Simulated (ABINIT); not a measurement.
AlN (P6_3/mmc), treated twice.

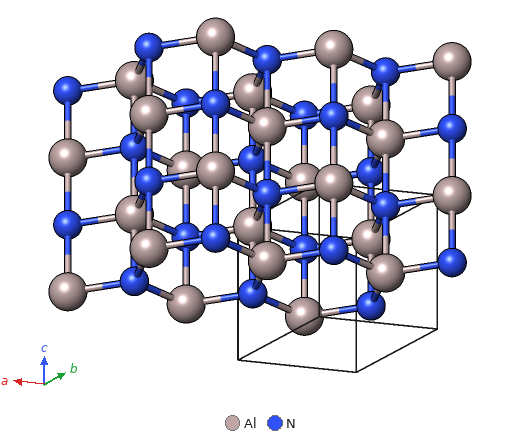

The structure (aluminium light grey, nitrogen blue). 3×2×2 cells are drawn.

```cif
data_structure
_symmetry_space_group_name_H-M 'P 1'
_symmetry_Int_Tables_number 1
_cell_length_a 3.3121
_cell_length_b 3.3121
_cell_length_c 4.1876
_cell_angle_alpha 90.000
_cell_angle_beta 90.000
_cell_angle_gamma 120.000
_cell_volume 39.78
loop_
_atom_site_label
_atom_site_type_symbol
_atom_site_fract_x
_atom_site_fract_y
_atom_site_fract_z
_atom_site_occupancy
Al1 Al 0.33333 0.66667 0.75000 1
Al2 Al 0.66667 0.33333 0.25000 1
N3 N 0.33333 0.66667 0.25000 1
N4 N 0.66667 0.33333 0.75000 1
```

The cell and positions are those that the Materials Project relaxed with its own functionals (PBE, PBE+U or r2SCAN), kept fixed. This is not the form that AlN usually takes at ambient conditions.

The first (ABINIT, G0W0 on LDA, norm-conserving files, 3×3×2 mesh, 34 bands, screening to 106.1 eV, Godby-Needs plasmon pole) moved the gap on the mesh from 3.30 eV to 4.40 eV.

What gap does the second give (ABINIT, evGW on LDA, norm-conserving files, 3×3×2 mesh, 34 bands, screening to 106.1 eV, Godby-Needs plasmon pole, carried to self-consistency)?

4.99 eV, that is +0.59 eV from the first. Updating W too weakens the screening and widens the gap further.

The 3×3×2 mesh is coarse for this cell, which bears on the long-range parts of exchange and screening.

In the updated screening the q = 0 part is built from Kohn-Sham bands under a rigid shift, the other q from the quasiparticle levels.

Wall times in the study that this comes from, which may hold more runs than are used here (ABINIT, LDA, AlN, 4 atoms, cutoff 36 Ha), all on 4 MPI ranks of Arm Neoverse V1, shared host:

| run | k-mesh | bands | screening cutoff | frequencies | runs | wall time |
| --- | --- | --- | --- | --- | --- | --- |
| SCF | 6×6×6 | – | – | – | 1 | 11 s |
| states at fixed density | 3×3×2 | 38 | – | – | 1 | 6.3 s |
| screening | 3×3×2 | 34 | 3.9 Ha | plasmon pole | 1 | 3.7 s |
| G0W0 self-energy | 3×3×2 | 34 | 3.9 Ha | plasmon pole | 1 | 2.5 s |
| screening, one cycle | 3×3×2 | 34 | 3.9 Ha | plasmon pole | 6 | 2.9 to 3.4 s each |
| evGW self-energy, one cycle | 3×3×2 | 34 | 3.9 Ha | plasmon pole | 3 | 11 to 12 s each |

Each time is that of one step. Some steps read the files of earlier runs, which need not all be listed here.

[Paths, hosts, dates, memory and timing lines, banners, echoed tables and standing remarks are left out of the program output.]

[Logs are printed without paths, hosts, clocks, repeated set-up lines and the standing remarks that a program may print on its own settings, such as how far it seeks lower states.]

[Runs of the session that timed out or met a known fault of the program may be left out.]

[Hosts, paths, dates, database ids (printed as entryN), source tags and the programs' standing remarks are cut or masked in the printed files.]

[G0W0 gaps are taken among the corrected bands and points alone; a level outside them can change the order at an edge.]

[Where the unnamed code stands beside ABINIT at settings called matched, ABINIT's density can come from a denser mesh and the files from another edition; pairs whose starting gaps differed by over 0.03 eV were left out, so agreement reads better than it is.]
